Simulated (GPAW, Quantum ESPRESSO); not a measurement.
# X-ray absorption near the Zn K edge of ZnCu beside the emission into the same level

ZnCu, cubic, space group Pm3̄m (No. 221), with a = 2.945 Å. The nearest neighbours of the Zn atom in question are eight Cu at 2.55 Å and six Zn at 2.94 Å. GPAW gave the spectrum, with PBE and dipole transitions into the empty bands. The core level stays filled, so the final states are those of the ground state. The lines are broadened by a Gaussian of 1.67 eV full width that widens to 3.5 eV at 25 eV.

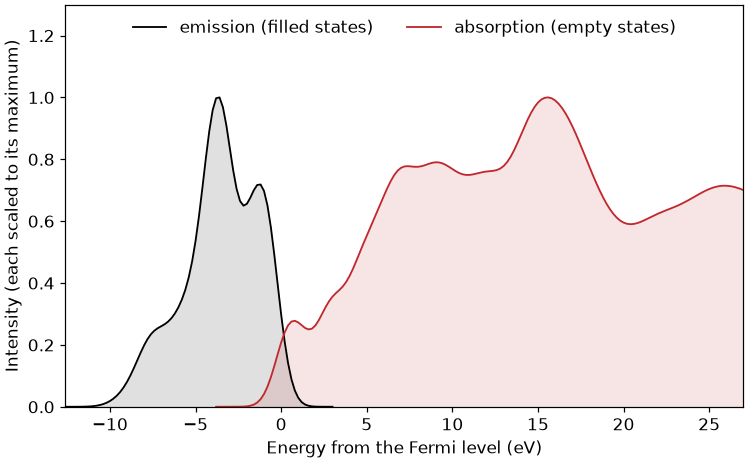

The emission is strongest 3.7 eV below the Fermi level, the absorption 15.6 eV above it. There is no gap on the mesh used, so the filled and empty parts meet. Both parts show the p character at the Zn atom: emission that of the filled bands, absorption that of the empty ones. Such bands belong to the neighbours as well. The missing core hole would change the absorption, in the first few eV most of all.

Values given without a source come from calculations.

Run times and hardware (PBE, ZnCu, 2 atoms), all on 4 MPI ranks of Arm Neoverse V2, shared host:

| program | run | k-mesh | cutoff | spectrum's k-mesh | empty bands | wall time |
| --- | --- | --- | --- | --- | --- | --- |
| Quantum ESPRESSO's pw.x | SCF | 9×9×9 | 62 Ry | – | – | 4.7 s |
| GPAW | core-level spectrum | 11×11×11 | 500 eV | 10×10×10 | 19 | – |

[This study's Quantum ESPRESSO runs used version 7.5.]
